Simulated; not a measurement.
## Polarisability and absorbance of two-dimensional ZnH2S2 (model structure)

Aim: how much light one layer of ZnH2S2 (model structure) absorbs, and at which energies. The structure is a model built here, which may or may not match a known phase.

Calculated with an electronic-structure code; DFT, PBE, plane-wave PAW, default files, scalar-relativistic, independent-particle optical response without local fields.

## 1. Starting point

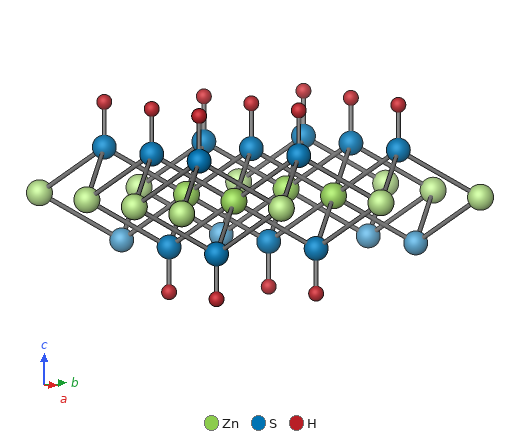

The starting structure, seen from the side, with the c axis up (zinc green, sulfur blue, hydrogen red). 2×2×1 cells are drawn. Some periodic images of atoms are drawn too.

The cell holds 5 atoms: 1 Zn, 2 S and 2 H. Its edges and angles: a = 3.959 Å, b = 3.959 Å, c = 33.698 Å, α = 90.0°, β = 90.0°, γ = 120.0°. All O replaced by S in a single layer of ZnH2O2. Vacuum lies along c. The height across the vacuum is the one that the program set for its solve, not the one typed.

## 2. Relaxation

The structure was built or cut out here, so it is relaxed before any spectrum is computed.

This step: DFT, PBE, plane-wave PAW, default files, scalar-relativistic, relaxation.

File input.yaml:

```yaml
crystal:
  lattice:
    - [3.95894339, 0.0, 0.0]
    - [-1.97947169, 3.42854555, 0.0]
    - [0.0, 0.0, 20.0492705]
  atoms:
    - { symbol: Zn, position: [0.33333333, 0.66666667, 0.5] }
    - { symbol: S, position: [0.0, 0.0, 0.56391922] }
    - { symbol: S, position: [0.66666667, 0.33333333, 0.43608078] }
    - { symbol: H, position: [0.0, 0.0, 0.62341655] }
    - { symbol: H, position: [0.66666667, 0.33333333, 0.37658345] }
  periodic: [true, true, false]
kpoints:
  mp_grid: { grid: [8, 8, 1] }
scf:
  occupations: { method: fermi_dirac, width: 0.05 }
hamiltonian:
  xc: pbe
  pseudopotentials: { kind: paw }
output:
  forces: true
  stress: true
relax:
  f_tol: 0.02
  max_steps: 50
  cell: {}
```

The run is started by

```
$ dft run input.yaml --threads 4 --pin off --max-ram 8192MiB --backend cpu --events-out ev --progress --plain --runs-dir out
```

Numbers of over 12 decimals in the logs are rounded to 6 here.

What it wrote:

```text
Warning: crystal.periodic: the lattice vector that does not repeat stood 0.000° off the slab's normal, 20.049 Å along it as the deck builds it. The run solves the slab on a vector along the normal, 33.698 Å long, with every atom where it was (on the deck's vector they left 15.10 Å outside them, and the widest stretch free of ions among them is 1.28 Å). A fractional position that the run reports is one of the run's ce [...]
crystal.periodic: the lattice vector that does not repeat stood 0.000° off the slab's normal, 20.049 Å along it as the deck builds it. The run solves the slab on a vector along the normal, 33.698 Å long, with every atom where it was (on the deck's vector they left 15.10 Å outside them, and the widest stretch free of ions among them is 1.28 Å). A fractional position that the run reports is one of the run's cell, which [...]
Engine: dft, x86_64-unknown-linux-gnu
Pseudopotentials: kind: paw
Pseudopotential: Zn, paw, valence charge 12, recommended cutoff 420 eV (normal), Zn.paw
Pseudopotential: S, paw, valence charge 6, recommended cutoff 420 eV (normal), S.paw
Pseudopotential: H, paw, valence charge 1, recommended cutoff 420 eV (normal), H.paw
Functional definition: PBE
  parameter kappa = 0.804
  parameter beta = 0.066725
  exchange = pbe_x(kappa = kappa, mu = beta*pi^2/3)
  correlation = pbe_c(beta = beta)
Crystal: 5 atoms, lattice volume = 457.392 Å³
Basis set: ecut = 420 eV, 9005 PW (Γ), exchange–correlation on 54×54×480 points (8 copies of the dense FFT grid, shifted against one another)
Bands: 18, of which v1, the nominal top of the filled ones, is band 13 counted from 1 (12 counted from 0)
Symmetry: 12 space group operations
Space group: P-3m1 (ITA 164), of the structure as read, at distance tolerance 7.7e-5 Å
k-points: 10 of 64
Non-local potential: Zn, projectors of the file, l = 0: 2, l = 1: 2, l = 2: 3, l = 3: 1
Non-local potential: S, projectors of the file, l = 0: 2, l = 1: 2, l = 2: 2
Non-local potential: H, projectors of the file, l = 0: 2, l = 1: 1
PAW form: soft (Blöchl's): semilocal exchange-correlation on the pseudo side does not see the compensation charge
PAW one-centre angular grid: Zn, 590 points (default); XC on 64 Gauss nodes
PAW one-centre angular grid: S, 110 points (default); XC on 64 Gauss nodes
PAW one-centre angular grid: H, 110 points (default); XC on 64 Gauss nodes
Initial density: superposition of atomic densities (neutral atoms: chi_scale 0, normalization atom), corrected by the library's trained network
Initial wavefunctions: pseudopotential atomic-orbital guess
Functional: x = pbe(κ = 0.804, μ = 0.219515), c = pbe(β = 0.066725)
SCF iter   1: F=—  HF=-5155.222629 eV  |F-HF|=—  |Δ(HF+E_count)|=         —  Δρ=9.30e-4  dr2=2.31e-2  ethr=1.77e-3  ⟨swp⟩=11.5  Hψ=1517  notcnv=0
preconditioner: auto → Resta (q_TF=auto, 1.692 Å⁻¹)  ε∞=1.7  [insulator: Δε(μ)=2.745 eV  Ē_g=10.792 eV  σ=0.050 eV  W_gap=1.00  n_scr=18 (ndim 8)  ℏωp=8.9 eV  f_vac=0.793  D(μ)=0.00/eV (n_scr^D=0)  ε∞_Penn≈1.7  vacuum switching on, ρ_ref=8.4e-3 e/Å³]
SCF iter   2: F=—  HF=-5155.218576 eV  |F-HF|=—  |Δ(HF+E_count)|=   4.05e-3  Δρ=5.31e-4  dr2=5.51e-3  ethr=8.89e-5  ⟨swp⟩=2.4  Hψ=383  notcnv=0  defer=9
SCF iter   3: F=—  HF=-5155.219548 eV  |F-HF|=—  |Δ(HF+E_count)|=   9.72e-4  Δρ=3.56e-4  dr2=9.02e-4  ethr=2.12e-5  ⟨swp⟩=2.5  Hψ=337  notcnv=0  defer=9
SCF iter   4: F=—  HF=-5155.219481 eV  |F-HF|=—  |Δ(HF+E_count)|=   6.65e-5  Δρ=1.50e-4  dr2=5.75e-5  ethr=3.47e-6  ⟨swp⟩=2.4  Hψ=360  notcnv=0  defer=9
SCF iter   5: F=—  HF=-5155.219458 eV  |F-HF|=—  |Δ(HF+E_count)|=   2.36e-5  Δρ=4.06e-5  dr2=8.51e-6  ethr=2.21e-7  ⟨swp⟩=2.7  Hψ=341  notcnv=0  defer=9
SCF iter   6: F=—  HF=-5155.219472 eV  |F-HF|=—  |Δ(HF+E_count)|=   1.44e-5  Δρ=1.24e-5  dr2=9.30e-7  ethr=3.27e-8  ⟨swp⟩=2.6  Hψ=290  notcnv=0  defer=9
SCF iter   7: F=-5155.219474 eV  HF=-5155.219474 eV  |F-HF|=8.29e-8  |Δ(HF+E_count)|=   1.29e-6  Δρ=3.70e-6  dr2=3.87e-8  ethr=3.85e-10  ⟨swp⟩=4.0  Hψ=895  notcnv=0
SCF 1 converged in 7 iterations: F = -5155.219474 eV  dr2 = 3.87e-8
  greatest PAW one-centre occupation: 0.989 electrons in one spin orbital (limit 2), on the Zn atom at site 0 (counted from 0), in its partial waves of l = 2
relax step   1: F+E_penalty+E_count = -5155.21947363 eV  Δ(F+E_penalty+E_count) = +0.000e0 eV  max|allowed force component| = 6.697e0 eV/Å  Δτ_max = 0.0000 Å  P = -1.613 N/m  Ω = 457.392 Å³  fix = [c, alpha, beta]  reactions: c +0.000 N/m  (7 SCF iters, dr2 threshold 1.00e-7 eV, accepted)
Crystal: 5 atoms, lattice volume = 460.016 Å³
Basis set: ecut = 420 eV, 9029 PW (Γ), exchange–correlation on 54×54×480 points (8 copies of the dense FFT grid, shifted against one another)
Initial density: handed on by an earlier stage of this run
Initial wavefunctions: those handed on with the density
iter 1 solved again at ethr=1.42e-3 eV; its pass at ethr=3.10e-3 eV (dr2=3.70e-1 eV) is discarded
SCF iter   1: F=—  HF=-5155.939744 eV  |F-HF|=—  |Δ(HF+E_count)|=         —  Δρ=1.08e-2  dr2=3.76e-1  ethr=1.42e-3  ⟨swp⟩=1.2  Hψ=1351  notcnv=0
preconditioner: auto → Resta (q_TF=auto, 1.690 Å⁻¹)  ε∞=1.7  [insulator: Δε(μ)=2.658 eV  Ē_g=10.824 eV  σ=0.050 eV  W_gap=1.00  n_scr=18 (ndim 8)  ℏωp=8.8 eV  f_vac=0.812  D(μ)=0.00/eV (n_scr^D=0)  ε∞_Penn≈1.7  vacuum switching on, ρ_ref=8.5e-3 e/Å³]
SCF iter   2: F=—  HF=-5155.872895 eV  |F-HF|=—  |Δ(HF+E_count)|=   6.68e-2  Δρ=4.12e-3  dr2=3.90e-2  ethr=1.42e-3  ⟨swp⟩=3.6  Hψ=406  notcnv=0  defer=2
SCF iter   3: F=—  HF=-5155.869938 eV  |F-HF|=—  |Δ(HF+E_count)|=   2.96e-3  Δρ=2.07e-3  dr2=8.37e-3  ethr=1.50e-4  ⟨swp⟩=2.9  Hψ=374  notcnv=0  defer=9
SCF iter   4: F=—  HF=-5155.870529 eV  |F-HF|=—  |Δ(HF+E_count)|=   5.92e-4  Δρ=7.17e-4  dr2=1.41e-3  ethr=3.22e-5  ⟨swp⟩=2.0  Hψ=320  notcnv=0  defer=9
SCF iter   5: F=—  HF=-5155.869738 eV  |F-HF|=—  |Δ(HF+E_count)|=   7.91e-4  Δρ=1.12e-4  dr2=5.26e-5  ethr=5.43e-6  ⟨swp⟩=3.0  Hψ=324  notcnv=0  defer=9
SCF iter   6: F=—  HF=-5155.869741 eV  |F-HF|=—  |Δ(HF+E_count)|=   2.27e-6  Δρ=2.24e-5  dr2=2.42e-6  ethr=2.02e-7  ⟨swp⟩=2.8  Hψ=367  notcnv=0  defer=9
SCF iter   7: F=-5155.869742 eV  HF=-5155.869742 eV  |F-HF|=2.14e-7  |Δ(HF+E_count)|=   9.68e-7  Δρ=6.13e-6  dr2=1.12e-7  ethr=1.92e-9  ⟨swp⟩=6.0  Hψ=794  notcnv=0
SCF 2 converged in 7 iterations: F = -5155.869742 eV  dr2 = 1.12e-7
relax step   2: F+E_penalty+E_count = -5155.86974172 eV  Δ(F+E_penalty+E_count) = -6.503e-1 eV  max|allowed force component| = 2.432e0 eV/Å  Δτ_max = 0.1937 Å  P = +0.069 N/m  Ω = 460.016 Å³  energy of the carried Pulay correction = -3.048e-4 eV  fix = [c, alpha, beta]  reactions: c +0.000 N/m  (7 SCF iters, dr2 threshold 5.00e-7 eV, accepted)
Crystal: 5 atoms, lattice volume = 446.726 Å³
Basis set: ecut = 420 eV, 8849 PW (Γ), exchange–correlation on 54×54×480 points (8 copies of the dense FFT grid, shifted against one another)
iter 1 solved again at ethr=8.88e-4 eV; its pass at ethr=3.10e-3 eV (dr2=2.31e-1 eV) is discarded
SCF iter   1: F=—  HF=-5156.173416 eV  |F-HF|=—  |Δ(HF+E_count)|=         —  Δρ=9.98e-3  dr2=2.37e-1  ethr=8.88e-4  ⟨swp⟩=1.4  Hψ=1298  notcnv=0
preconditioner: auto → Resta (q_TF=auto, 1.698 Å⁻¹)  ε∞=1.7  [insulator: Δε(μ)=2.500 eV  Ē_g=10.398 eV  σ=0.050 eV  W_gap=1.00  n_scr=18 (ndim 8)  ℏωp=9.0 eV  f_vac=0.787  D(μ)=0.00/eV (n_scr^D=0)  ε∞_Penn≈1.7  vacuum switching on, ρ_ref=7.8e-3 e/Å³]
SCF iter   2: F=—  HF=-5156.131053 eV  |F-HF|=—  |Δ(HF+E_count)|=   4.24e-2  Δρ=4.04e-3  dr2=3.31e-2  ethr=8.88e-4  ⟨swp⟩=3.0  Hψ=368  notcnv=0  defer=1
SCF iter   3: F=—  HF=-5156.127687 eV  |F-HF|=—  |Δ(HF+E_count)|=   3.37e-3  Δρ=1.26e-3  dr2=5.26e-3  ethr=1.27e-4  ⟨swp⟩=2.6  Hψ=364  notcnv=0  defer=1
SCF iter   4: F=—  HF=-5156.127107 eV  |F-HF|=—  |Δ(HF+E_count)|=   5.80e-4  Δρ=2.05e-4  dr2=3.00e-4  ethr=2.02e-5  ⟨swp⟩=2.3  Hψ=296  notcnv=0  defer=1
SCF iter   5: F=—  HF=-5156.127104 eV  |F-HF|=—  |Δ(HF+E_count)|=   3.44e-6  Δρ=1.24e-4  dr2=5.58e-5  ethr=1.15e-6  ⟨swp⟩=2.5  Hψ=341  notcnv=0  defer=2
SCF iter   6: F=—  HF=-5156.127086 eV  |F-HF|=—  |Δ(HF+E_count)|=   1.79e-5  Δρ=3.73e-5  dr2=5.28e-6  ethr=2.15e-7  ⟨swp⟩=2.6  Hψ=319  notcnv=0  defer=2
SCF iter   7: F=-5156.127086 eV  HF=-5156.127086 eV  |F-HF|=4.43e-7  |Δ(HF+E_count)|=   9.39e-8  Δρ=8.74e-6  dr2=2.78e-7  ethr=1.92e-9  ⟨swp⟩=4.5  Hψ=895  notcnv=0
SCF 3 converged in 7 iterations: F = -5156.127086 eV  dr2 = 2.78e-7
relax step   3: F+E_penalty+E_count = -5156.12708620 eV  Δ(F+E_penalty+E_count) = -2.573e-1 eV  max|allowed force component| = 7.236e-1 eV/Å  Δτ_max = 0.1813 Å  P = -0.364 N/m  Ω = 446.726 Å³  energy of the carried Pulay correction = +1.257e-3 eV  fix = [c, alpha, beta]  reactions: c -0.000 N/m  (7 SCF iters, dr2 threshold 5.00e-7 eV, accepted)
[...]
relax step   4: F+E_penalty+E_count = -5156.14265184 eV  Δ(F+E_penalty+E_count) = -1.557e-2 eV  max|allowed force component| = 1.812e-1 eV/Å  Δτ_max = 0.0112 Å  P = -0.106 N/m  Ω = 444.682 Å³  energy of the carried Pulay correction = +1.501e-3 eV  fix = [c, alpha, beta]  reactions: c -0.000 N/m  (5 SCF iters, dr2 threshold 5.00e-7 eV, accepted)
[...]
relax step   5: F+E_penalty+E_count = -5156.14383742 eV  Δ(F+E_penalty+E_count) = -1.186e-3 eV  max|allowed force component| = 3.162e-3 eV/Å  Δτ_max = 0.0041 Å  P = -0.001 N/m  Ω = 443.828 Å³  energy of the carried Pulay correction = +1.604e-3 eV  fix = [c, alpha, beta]  reactions: c -0.000 N/m  (5 SCF iters, dr2 threshold 5.00e-7 eV, accepted)
Initial wavefunctions: pseudopotential atomic-orbital guess (no wavefunctions were taken with the density)
iter 1 solved again at ethr=7.59e-7 eV; its pass at ethr=3.10e-3 eV (dr2=1.97e-4 eV) is discarded
SCF iter   1: F=—  HF=-5156.142522 eV  |F-HF|=—  |Δ(HF+E_count)|=         —  Δρ=2.75e-5  dr2=5.06e-7  ethr=7.59e-7  ⟨swp⟩=4.2  Hψ=2021  notcnv=0
eigensolver tolerance schedule: the retry pair's looser diagonalisation over-reported the residual by 388.81 of it (diagonalisation noise at 0.11 of the residual, at the tolerance the schedule requests for it); recorded, not acted on — ethr = c·dr2/N_el stays at c = 1.0e-1
preconditioner: auto → Resta (q_TF=auto, 1.700 Å⁻¹)  ε∞=1.7  [insulator: Δε(μ)=2.538 eV  Ē_g=10.451 eV  σ=0.050 eV  W_gap=1.00  n_scr=18 (ndim 8)  ℏωp=9.0 eV  f_vac=0.793  D(μ)=0.00/eV (n_scr^D=0)  ε∞_Penn≈1.7  vacuum switching on, ρ_ref=7.9e-3 e/Å³]
SCF iter   2: F=—  HF=-5156.142548 eV  |F-HF|=—  |Δ(HF+E_count)|=   2.64e-5  Δρ=2.50e-5  dr2=1.10e-6  ethr=1.95e-9  ⟨swp⟩=3.1  Hψ=419  notcnv=0
SCF iter   3: F=—  HF=-5156.142548 eV  |F-HF|=—  |Δ(HF+E_count)|=   2.97e-7  Δρ=6.26e-6  dr2=5.16e-8  ethr=1.95e-9  ⟨swp⟩=2.0  Hψ=290  notcnv=0
SCF iter   4: F=—  HF=-5156.142548 eV  |F-HF|=—  |Δ(HF+E_count)|=   2.11e-8  Δρ=8.80e-7  dr2=3.03e-9  ethr=1.99e-10  ⟨swp⟩=2.5  Hψ=360  notcnv=0
SCF iter   5: F=—  HF=-5156.142548 eV  |F-HF|=—  |Δ(HF+E_count)|=  6.89e-10  Δρ=3.95e-7  dr2=2.90e-10  ethr=1.17e-11  ⟨swp⟩=2.7  Hψ=320  notcnv=0
SCF iter   6: F=—  HF=-5156.142548 eV  |F-HF|=—  |Δ(HF+E_count)|=  5.04e-10  Δρ=1.29e-7  dr2=4.24e-11  ethr=1.12e-12  ⟨swp⟩=2.2  Hψ=304  notcnv=0
SCF iter   7: F=-5156.142548 eV  HF=-5156.142548 eV  |F-HF|=2.73e-12  |Δ(HF+E_count)|=  9.09e-11  Δρ=2.57e-8  dr2=1.40e-12  ethr=1.00e-12  ⟨swp⟩=7.4  Hψ=986  notcnv=0
SCF 6 converged in 7 iterations: F = -5156.142548 eV  dr2 = 1.40e-12
relax step   6: F+E_penalty+E_count = -5156.14254847 eV  Δ(F+E_penalty+E_count) = +1.289e-3 eV  max|allowed force component| = 2.449e-3 eV/Å  Δτ_max = 0.0000 Å  P = -0.016 N/m  Ω = 443.828 Å³  fix = [c, alpha, beta]  reactions: c -0.000 N/m  stress off target by 1.62e-2 N/m on what of the cell is left free  SCF on the basis re-selected at this cell (its energy is not comparable with the rows above)  (7 SCF iters)
basis re-selected at this cell: Δ(F+E_penalty+E_count) = +1.289e-3 eV, ΔP = -0.015 N/m vs the last step (what re-selecting the basis moved, of the pressure what is left beyond the Pulay correction that the steps carried, after the strain that the cell walked since its last selection, with what the two solves' SCF thresholds leave and, on support functions, any second-order correction that the steps lacked; it is no m [...]
SCF converged after 7 iterations
Free energy (F): -5156.142548 eV
Harris-Foulkes:  -5156.142548 eV  (|F-HF|=2.73e-12)
Internal energy: -5156.142548 eV  (E = F + TS)
E sigma→0 (E₀):  -5156.142548 eV
Fermi energy:    -3.189213 eV
--- Per-component energies (eV) ---
  E_band       = -259.840417
  E_kinetic    = 370.262382
  E_local      = -35169.431143  (includes V_loc(G=0)·N_el)
  E_nonlocal   = 677.567083
  E_hartree    = 17261.608874
  E_xc         = -347.361768
  E_vxc        = -247.351831  (∫ρ·V_xc dr)
  E_paw        = -3033.079288  (= ΣΔE_a)
  E_vpaw       = -414.101902  (= ΣTr[D̂ρ^β])
  E_aug_tail   = -0.002727  (compensation charges beyond the density's cutoff)
  E_ewald      = 15084.294038
  E_smearing   = -0.000000  (= −TS)
  E_closure    = 0.000000  (closes the sum)
  Σ components = -5156.142548   (vs F -5156.142548, Δ=0.00e0)
--- Forces (eV/Å), atoms counted from 1 ---
  atom   1  Zn     0.00000000     0.00000000     0.00000000
  atom   2  S      0.00000000     0.00000000     0.00114849
  atom   3  S      0.00000000    -0.00000000    -0.00114849
  atom   4  H      0.00000000    -0.00000000    -0.00244948
  atom   5  H     -0.00000000     0.00000000     0.00244948
  max |Σ_I F_I| component: 1.84e-17 eV/Å
--- 2D stress c σ (N/m, compression-positive) ---
       -0.016246       0.000000      -0.000000
        0.000000      -0.016246      -0.000000
       -0.000000      -0.000000      -0.000000
  P = ½ c Tr σ = -0.0162 N/m
--- Relaxed structure (5 steps of the walk, 5 accepted, 1 SCFs on fresh bases) ---
  F+E_penalty+E_count = -5156.14254847 eV   max|allowed force component| = 2.449e-3 eV/Å   (the final SCF, on the basis selected at the relaxed cell)
  cell:  # Å, volume = 443.8277 Å³
    - [3.899798, -2.8436240413761324e-9, 0]
    - [-1.949899, 3.377324, 0]
    - [0, 0, 33.697647]
  atoms:
    - { symbol: Zn, position: [0.333333, 0.666667, 0.297488] }
    - { symbol: S, position: [-1.6283270905137166e-17, -4.625929262378313e-17, 0.333027] }
    - { symbol: S, position: [0.666667, 0.333333, 0.261949] }
    - { symbol: H, position: [-1.6283270905137162e-17, -4.625929262378313e-17, 0.373233] }
    - { symbol: H, position: [0.666667, 0.333333, 0.221743] }
```

Wall time 7.8 s (4 threads of AMD EPYC 7R43, shared host); peak memory 0.79 GiB.

With the open boundary the program solves in a cell lengthened to 33.7 Å along the normal; volumes below are of that cell.

Relaxation path:

```tsv
step	energy less that of the first step (eV)	largest force component (eV/Å)	volume (Å³)
1	0.0000	6.6973	457.39
2	-0.6503	2.4320	460.02
3	-0.9076	0.7236	446.73
4	-0.9232	0.1812	444.68
5	-0.9244	0.0032	443.83
6*	-0.9231	0.0024	443.83
```

Relaxation steps marked * repeat the geometry before them on a plane-wave basis chosen anew for their cell, so energy and pressure can jump there.

The run keeps the 12 symmetry operations that it works with, so distortions that break them were not tested.

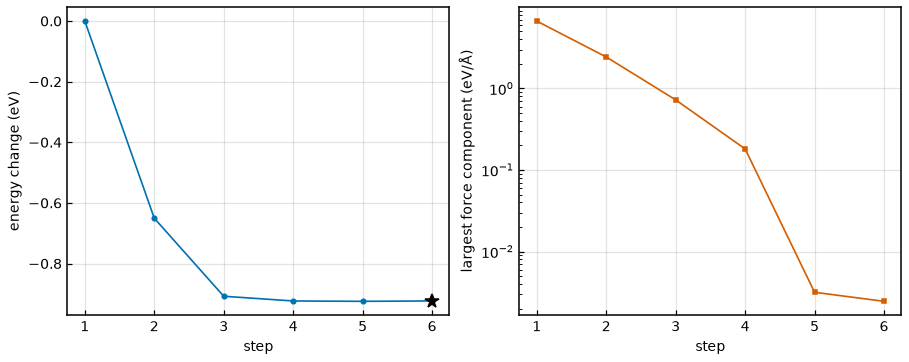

Energy and largest force along the relaxation. Stars mark steps on a basis chosen anew.

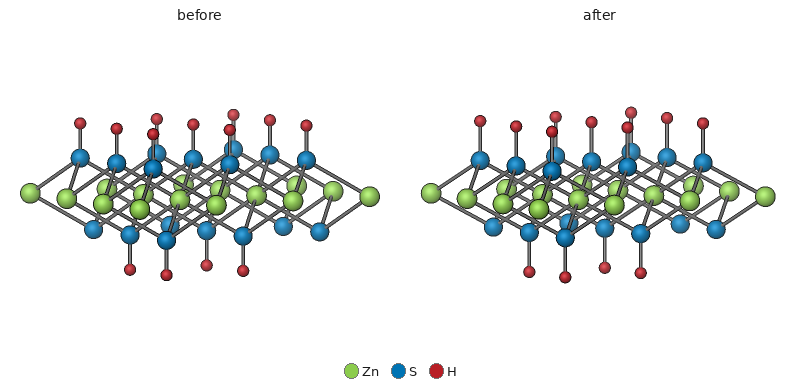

Before and after, at one scale.

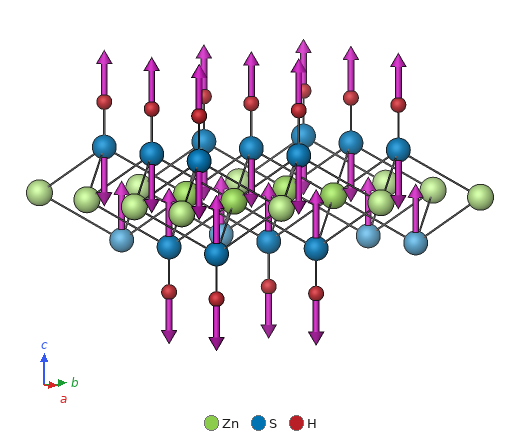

Displacements in the relaxation, exaggerated, measured against the changing cell; the longest in the cell stands for 0.08 Å. 2×2×1 cells are drawn. Some periodic images of atoms are drawn too.

```tsv
cell as run	before	after	change
a (Å)	3.959	3.900	-1.5 %
b (Å)	3.959	3.900	-1.5 %
```

The atoms that moved most (Å, along periodic axes as changes of fractional coordinates times the final cell, across vacuum about the mean position):

```tsv
atom	dx	dy	dz	length
S2	0.000	0.000	-0.084	0.084
S3	0.000	0.000	0.084	0.084
H4	0.000	0.000	0.078	0.078
H5	0.000	0.000	-0.078	0.078
```

Final coordinates:

```cif
data_structure
_symmetry_space_group_name_H-M 'P 1'
_symmetry_Int_Tables_number 1
_cell_length_a 3.8998
_cell_length_b 3.8998
_cell_length_c 33.6976
_cell_angle_alpha 90.000
_cell_angle_beta 90.000
_cell_angle_gamma 120.000
_cell_volume 443.83
loop_
_atom_site_label
_atom_site_type_symbol
_atom_site_fract_x
_atom_site_fract_y
_atom_site_fract_z
_atom_site_occupancy
Zn1 Zn 0.33333 0.66667 0.29749 1
S2 S 0.00000 0.00000 0.33303 1
S3 S 0.66667 0.33333 0.26195 1
H4 H 0.00000 0.00000 0.37323 1
H5 H 0.66667 0.33333 0.22174 1
```

The relaxation ends with a largest force component of 0.0024 eV/Å.

[end of part 1 of 2]

[Logs are printed without paths, hosts, clocks, repeated set-up lines and the standing remarks that a program may print on its own settings, such as how far it seeks lower states.]

[Hosts, paths, dates, database ids (printed as entryN), source tags and the programs' standing remarks are cut or masked in the printed files.]
